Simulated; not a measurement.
# Hybrid functionals on glassy 76SiO2-24MgO (mol %) (94 atoms)

Wanted: a ladder of functionals for glassy 76SiO2-24MgO (mol %) (94 atoms) at one geometry.

Method: Kohn-Sham DFT, PBE, PAW (set soft_2), plane waves.

## 1. Set-up

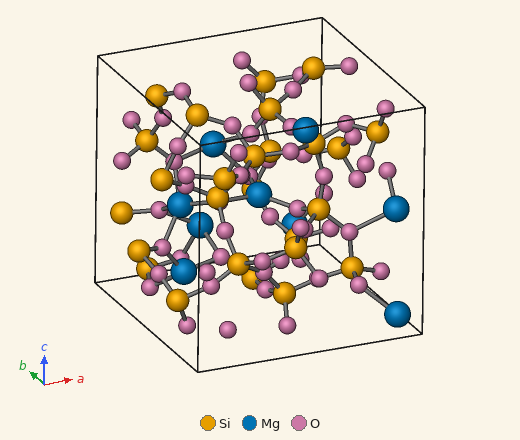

The cell as given, slightly off an axis (silicon orange, magnesium blue, oxygen pink). Bonds to atoms that aren't drawn are left out. Some periodic images of atoms are drawn too.

The cell holds 94 atoms: 26 Si, 8 Mg and 60 O. Cell: a = 10.793 Å, b = 10.793 Å, c = 10.793 Å, α = 90.0°, β = 90.0°, γ = 90.0°. 94 atoms (26 Si, 8 Mg, 60 O) placed at random at 2.34 g/cm³, melted at 4000 K for 10 ps at fixed volume with the Morse and Coulomb pair potential with partial charges (Pedone, Malavasi, Menziani, Cormack and Segre, J. Phys. Chem. B 110, 11780 (2006)). Quenched from 4000 K to 300 K at 50 K/ps and fixed volume, held 10 ps at zero pressure.

Limits known from the start: The quench rate of 50 K/ps far exceeds what a furnace or splat quench reaches, so expect more defects and frozen-in strain than in a real sample. The network of bonds at the start is that of the classical potential that made the cell, and needn't be the one that DFT or experiment would give. The Brillouin zone is sampled at Γ only, in a cell whose shortest periodic width is 11 Å.

## 2. Plane-wave single point

This run is the reference for what follows, at a cutoff of 420 eV.

Contents of input.yaml:

```yaml
crystal:
  lattice:
    - [10.79285, 0.0, 0.0]
    - [0.0, 10.79285, 0.0]
    - [0.0, 0.0, 10.79285]
  atoms:
    - { symbol: Si, position: [0.38818, 0.31951, 0.76094] }
    - { symbol: Si, position: [0.1954, 0.4556, 0.92068] }
    - { symbol: Si, position: [0.16508, 0.11978, 0.77826] }
    - { symbol: Si, position: [0.11286, 0.99338, 0.29121] }
    - { symbol: Si, position: [0.04081, 0.45458, 0.66265] }
    - { symbol: Si, position: [0.87591, 0.18505, 0.83848] }
    - { symbol: Si, position: [0.73254, 0.96965, 0.7749] }
    - { symbol: Si, position: [0.7998, 0.25078, 0.22729] }
    - { symbol: Si, position: [0.06751, 0.34681, 0.16907] }
    - { symbol: Si, position: [0.68176, 0.32538, 0.47582] }
    - { symbol: Si, position: [0.66968, 0.35156, 0.75813] }
    - { symbol: Si, position: [0.30771, 0.28256, 0.31369] }
    - { symbol: Si, position: [0.69582, 0.98962, 0.30051] }
    - { symbol: Si, position: [0.53881, 0.33655, 0.1247] }
    - { symbol: Si, position: [0.1543, 0.85027, 0.65932] }
    - { symbol: Si, position: [0.30063, 0.47794, 0.53017] }
    - { symbol: Si, position: [0.01616, 0.61534, 0.28943] }
    - { symbol: Si, position: [0.22553, 0.98034, 0.03182] }
    - { symbol: Si, position: [0.60533, 0.6399, 0.80494] }
    - { symbol: Si, position: [0.85542, 0.76728, 0.89316] }
    - { symbol: Si, position: [0.53335, 0.62906, 0.07706] }
    - { symbol: Si, position: [0.77949, 0.74884, 0.16206] }
    - { symbol: Si, position: [0.93467, 0.68629, 0.55974] }
    - { symbol: Si, position: [0.13882, 0.72586, 0.90858] }
    - { symbol: Si, position: [0.70503, 0.84993, 0.52028] }
    - { symbol: Si, position: [0.47477, 0.09479, 0.43222] }
    - { symbol: Mg, position: [0.25391, 0.73533, 0.40525] }
    - { symbol: Mg, position: [0.88918, 0.00143, 0.10552] }
    - { symbol: Mg, position: [0.44431, 0.83688, 0.60087] }
    - { symbol: Mg, position: [0.54142, 0.60036, 0.45466] }
    - { symbol: Mg, position: [0.96546, 0.1916, 0.48203] }
    - { symbol: Mg, position: [0.49915, 0.0649, 0.95717] }
    - { symbol: Mg, position: [0.25679, 0.6999, 0.12515] }
    - { symbol: Mg, position: [0.42055, 0.9017, 0.22194] }
    - { symbol: O, position: [0.58539, 0.78916, 0.45402] }
    - { symbol: O, position: [0.54548, 0.01637, 0.31516] }
    - { symbol: O, position: [0.36912, 0.97445, 0.05506] }
    - { symbol: O, position: [0.19948, 0.06072, 0.90948] }
    - { symbol: O, position: [0.26171, 0.81584, 0.56386] }
    - { symbol: O, position: [0.35156, 0.14803, 0.37106] }
    - { symbol: O, position: [0.56926, 0.21553, 0.44918] }
    - { symbol: O, position: [0.52038, 0.47984, 0.0882] }
    - { symbol: O, position: [0.2778, 0.21222, 0.73836] }
    - { symbol: O, position: [0.03999, 0.47226, 0.24095] }
    - { symbol: O, position: [0.16892, 0.83492, 0.01727] }
    - { symbol: O, position: [0.79558, 0.27257, 0.37735] }
    - { symbol: O, position: [0.10395, 0.4423, 0.8042] }
    - { symbol: O, position: [0.85661, 0.88779, 0.81383] }
    - { symbol: O, position: [0.98958, 0.71243, 0.90146] }
    - { symbol: O, position: [0.94362, 0.56798, 0.65565] }
    - { symbol: O, position: [0.37518, 0.41036, 0.64255] }
    - { symbol: O, position: [0.19414, 0.60146, 0.96801] }
    - { symbol: O, position: [0.53003, 0.27377, 0.77594] }
    - { symbol: O, position: [0.99517, 0.63374, 0.43411] }
    - { symbol: O, position: [0.75024, 0.96593, 0.42954] }
    - { symbol: O, position: [0.42961, 0.71659, 0.15384] }
    - { symbol: O, position: [0.68044, 0.32353, 0.17162] }
    - { symbol: O, position: [0.78607, 0.10333, 0.7445] }
    - { symbol: O, position: [0.2861, 0.37028, 0.42958] }
    - { symbol: O, position: [0.23979, 0.90683, 0.31731] }
    - { symbol: O, position: [0.63154, 0.48855, 0.783] }
    - { symbol: O, position: [0.68924, 0.91187, 0.6521] }
    - { symbol: O, position: [0.71477, 0.86376, 0.2252] }
    - { symbol: O, position: [0.65014, 0.46107, 0.42985] }
    - { symbol: O, position: [0.07488, 0.08597, 0.39432] }
    - { symbol: O, position: [0.63147, 0.97259, 0.8843] }
    - { symbol: O, position: [0.83176, 0.81952, 0.03664] }
    - { symbol: O, position: [0.02255, 0.80158, 0.61198] }
    - { symbol: O, position: [0.15122, 0.04148, 0.14611] }
    - { symbol: O, position: [0.67085, 0.66123, 0.12044] }
    - { symbol: O, position: [0.43903, 0.32247, 0.24021] }
    - { symbol: O, position: [0.51548, 0.65683, 0.92951] }
    - { symbol: O, position: [0.12788, 0.38327, 0.03432] }
    - { symbol: O, position: [0.99135, 0.33587, 0.58899] }
    - { symbol: O, position: [0.80814, 0.74914, 0.52899] }
    - { symbol: O, position: [0.79471, 0.31472, 0.83698] }
    - { symbol: O, position: [0.50192, 0.22597, 0.03314] }
    - { symbol: O, position: [0.98302, 0.92574, 0.25747] }
    [... 10 atom lines left out ...]
    - { symbol: O, position: [0.70746, 0.33384, 0.61372] }
    - { symbol: O, position: [0.93775, 0.27089, 0.1808] }
    - { symbol: O, position: [0.15217, 0.99572, 0.69388] }
    - { symbol: O, position: [0.02003, 0.1775, 0.79412] }
    - { symbol: O, position: [0.14884, 0.67604, 0.25794] }
    - { symbol: O, position: [0.54571, 0.69202, 0.68663] }
kpoints:
  mp_grid: { grid: [1, 1, 1] }
hamiltonian:
  xc: pbe
scf:
  occupations: { method: fixed }
output:
  forces: true
  stress: true
  populations: true
  dos:
    method: { smearing: { sigma: 0.08 } }
    de: 0.1
    projected: { site_lists: { Mg: [Mg], O: [O], Si: [Si] } }
  eigenvalues: true
  write_density: true
  write_potential: true
  volumetric_format: npy
```

On the command line:

```
$ dft run input.yaml --threads 4 --pin off --max-ram 8192MiB --backend cpu --events-out ev --progress --plain --runs-dir out
```

Numbers of over 12 decimals in the logs are rounded to 6 here.

Log:

```text
Engine: dft, x86_64-unknown-linux-gnu
Pseudopotentials: kind: paw
Pseudopotential: Si, paw, valence charge 4, recommended cutoff 420 eV (normal), Si.paw
Pseudopotential: Mg, paw, valence charge 10, recommended cutoff 420 eV (normal), Mg.paw
Pseudopotential: O, paw, valence charge 6, recommended cutoff 420 eV (normal), O.paw
[... 5 lines on functional and potentials left out ...]
Crystal: 94 atoms, lattice volume = 1257.212 Å³
Basis set: ecut = 420 eV, 24573 PW (Γ), exchange–correlation on 150×150×150 points (8 copies of the dense FFT grid, shifted against one another)
Bands: 366, of which v1, the nominal top of the filled ones, is band 272 counted from 1 (271 counted from 0)
Symmetry: 1 space group operations
Space group: P1 (ITA 1), of the structure as read, at distance tolerance 1.1e-4 Å
k-points: 1
[... 7 lines on functional and potentials left out ...]
Initial density: superposition of atomic densities (neutral atoms: chi_scale 0, normalization atom), corrected by the library's trained network
Initial wavefunctions: pseudopotential atomic-orbital guess
Functional: x = pbe(κ = 0.804, μ = 0.219515), c = pbe(β = 0.066725)
SCF iter   1: F=—  HF=-66061.473962 eV  |F-HF|=—  |Δ(HF+E_count)|=         —  Δρ=2.28e-3  dr2=1.08e-1  ethr=1.77e-3  ⟨swp⟩=4.0  Hψ=1399  notcnv=0  defer=92
preconditioner: auto → Resta (q_TF=auto, 2.373 Å⁻¹)  ε∞=3.1  [insulator: Δε(μ)=2.490 eV  Ē_g=15.914 eV  n_scr=256 (ndim 8)  ℏωp=22.9 eV  f_vac=0.155  ε∞_Penn≈3.1]
SCF iter   2: F=—  HF=-66061.464381 eV  |F-HF|=—  |Δ(HF+E_count)|=   9.58e-3  Δρ=1.21e-3  dr2=2.80e-2  ethr=1.98e-5  ⟨swp⟩=2.0  Hψ=684  notcnv=0  defer=92
SCF iter   3: F=—  HF=-66061.464664 eV  |F-HF|=—  |Δ(HF+E_count)|=   2.83e-4  Δρ=5.84e-4  dr2=7.47e-3  ethr=5.14e-6  ⟨swp⟩=2.0  Hψ=468  notcnv=0  defer=92
SCF iter   4: F=—  HF=-66061.463933 eV  |F-HF|=—  |Δ(HF+E_count)|=   7.31e-4  Δρ=2.02e-4  dr2=6.26e-4  ethr=1.37e-6  ⟨swp⟩=2.0  Hψ=468  notcnv=0  defer=92
SCF iter   5: F=—  HF=-66061.464034 eV  |F-HF|=—  |Δ(HF+E_count)|=   1.01e-4  Δρ=1.19e-4  dr2=1.53e-4  ethr=1.15e-7  ⟨swp⟩=2.0  Hψ=550  notcnv=0  defer=92
SCF iter   6: F=—  HF=-66061.464069 eV  |F-HF|=—  |Δ(HF+E_count)|=   3.51e-5  Δρ=3.83e-5  dr2=1.57e-5  ethr=2.80e-8  ⟨swp⟩=2.0  Hψ=481  notcnv=0  defer=89
SCF iter   7: F=—  HF=-66061.462347 eV  |F-HF|=—  |Δ(HF+E_count)|=   1.72e-3  Δρ=1.46e-5  dr2=2.61e-6  ethr=2.88e-9  ⟨swp⟩=2.0  Hψ=637  notcnv=0  defer=89
SCF iter   8: F=—  HF=-66061.462350 eV  |F-HF|=—  |Δ(HF+E_count)|=   2.26e-6  Δρ=6.90e-6  dr2=5.36e-7  ethr=4.80e-10  ⟨swp⟩=2.0  Hψ=517  notcnv=0  defer=89
SCF iter   9: F=-66061.462350 eV  HF=-66061.462350 eV  |F-HF|=2.72e-8  |Δ(HF+E_count)|=   1.80e-7  Δρ=2.49e-6  dr2=7.59e-8  ethr=1.84e-11  ⟨swp⟩=19.0  Hψ=3621  notcnv=0
SCF 1 converged in 9 iterations: F = -66061.462350 eV  dr2 = 7.59e-8
  greatest PAW one-centre occupation: 1.000 electrons in one spin orbital (limit 2), on the Mg atom at site 31 (counted from 0), in its partial waves of l = 1
SCF converged after 9 iterations
Free energy (F): -66061.462350 eV
Harris-Foulkes:  -66061.462350 eV  (|F-HF|=2.72e-8)
Internal energy: -66061.462350 eV  (E = F + TS)
E sigma→0 (E₀):  -66061.462350 eV
Fermi energy:    4.526184 eV
--- Per-component energies (eV) ---
  E_band       = -4881.695727
  E_kinetic    = 12496.661897
  E_local      = -45986.808471  (includes V_loc(G=0)·N_el)
  E_nonlocal   = 4273.701993
  E_hartree    = 17034.052381
  E_xc         = -6143.019338
  E_vxc        = -7229.543236  (∫ρ·V_xc dr)
  E_paw        = -25218.887848  (= ΣΔE_a)
  E_vpaw       = -2503.961750  (= ΣTr[D̂ρ^β])
  E_aug_tail   = 0.153846  (compensation charges beyond the density's cutoff)
  E_ewald      = -22517.316811
  E_smearing   = -0.000000  (= −TS)
  E_closure    = 0.000000  (closes the sum)
  Σ components = -66061.462350   (vs F -66061.462350, Δ=0.00e0)
--- Forces (eV/Å), atoms counted from 1 ---
  atom   1  Si    -1.61538973     0.50531458    -0.88054880
  atom   2  Si    -1.02295872    -2.39345018    -1.03746869
  atom   3  Si    -2.08570691     0.39978693    -0.01672653
  atom   4  Si    -0.27002486    -2.20151687    -1.59955467
  atom   5  Si     2.53852576    -1.04975808    -1.15876639
  atom   6  Si    -0.35220344    -1.30729119     0.33824076
  atom   7  Si     0.43711191     0.67246534     3.83287313
  atom   8  Si    -2.95438027     0.16799109     0.45274897
  atom   9  Si     1.79951355     0.56673800    -0.05446203
  atom  10  Si    -3.25201402    -0.84187939    -4.93497694
  atom  11  Si    -0.30793621    -1.71667479    -0.35007061
  atom  12  Si     4.88947485    -0.42579160     0.84826425
  atom  13  Si    -0.91498806     1.23844014    -1.42576000
  atom  14  Si    -2.26058946    -2.03455300     0.60412106
[...]
atom  93  O      0.63272216     0.08187905     0.51617750
  atom  94  O     -1.82858631     1.45356554    -2.42676583
  max |Σ_I F_I| component: 2.13e-4 eV/Å
--- Stress (GPa, compression-positive) ---
        0.142906       0.813768       1.283433
        0.813770       2.942586      -0.747456
        1.283430      -0.747458       7.184972
  P = ⅓ Tr σ = 3.4235 GPa (34.235 kbar)
--- Band table (eV) ---
  k-point 0: bands = ["-71.5624", "-71.1497", "-70.7571", "-70.4783", [... 350 levels ...], "13.6404", "13.6821", "13.7111", "13.7399", "13.7722", "13.8234", "13.8789", "13.9268", "13.9867", "14.0155", "14.0653", "14.1207"]
--- Löwdin populations: 94 sites ---
  site symbol       q [e]
     0     Si      2.2248
     1     Si      2.2120
     2     Si      2.2298
[...]
93      O      6.9980
  spilling = 0.012155 (of n_electrons = 544.000000)
```

The job ended after 9.6 s (4 threads of Intel Xeon 6975P-C (Granite Rapids), shared host; peak memory 1.6 GiB).

Read from the output:

| Quantity | Value |
| --- | --- |
| free energy | -66061.4623 eV |
| free energy per atom | -702.7815 eV/atom |
| SCF cycles | 9 |
| pressure | 3.423 GPa |
| r.m.s. force component | 1.265 eV/Å |
| longest force | 5.97 eV/Å |
| Fermi energy | 4.526 eV |
| gap (highest filled to lowest empty level) | 2.259 eV |
| spilling of the projection | 0.01215 |

The r.m.s. force component of 1.3 eV/Å and the pressure of 3.4 GPa set the scale for the differences below.

[end of part 1 of 4]

[Logs are printed without paths, hosts, clocks, repeated set-up lines and the standing remarks that a program may print on its own settings, such as how far it seeks lower states.]

[Hosts, paths, dates, database ids (printed as entryN), source tags and the programs' standing remarks are cut or masked in the printed files.]
